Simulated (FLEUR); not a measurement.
Consider Mo.

```
CELL_PARAMETERS angstrom
3.16762 0.00000 0.00000
0.00000 3.16762 0.00000
0.00000 0.00000 3.16762
ATOMIC_POSITIONS crystal
Mo 0.00000 0.00000 0.00000
Mo 0.50000 0.50000 0.50000
```

Space group Im-3m; a structure from a database of computed crystals, not necessarily the ambient phase.

Level of theory: FLEUR MaX-R8.1 (later development tree), Kohn-Sham DFT of a periodic cell, SCAN, all-electron.

Q: What can the converged electron density tell about the bonding?

A: Mo–Mo (2.74 Å): ρ is about 0.38 e/Å³ halfway.

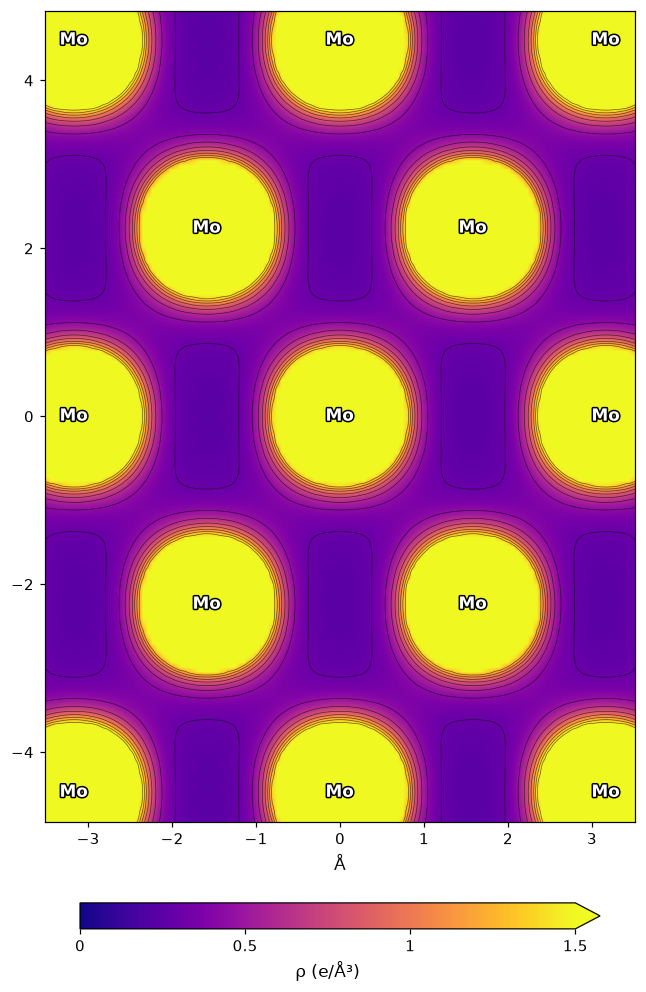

Computed electron density on the (11̄0) plane of the conventional cell. 

The calculation treats all electrons.

The SCAN band structure behind this took 21 s (wall time) on one thread of Arm Neoverse V1. Command: `inpgen -f crystal.txt -profile fastHighL; fleur_MPI; fleur_MPI (bands)`. The host was shared, so the time is rough.
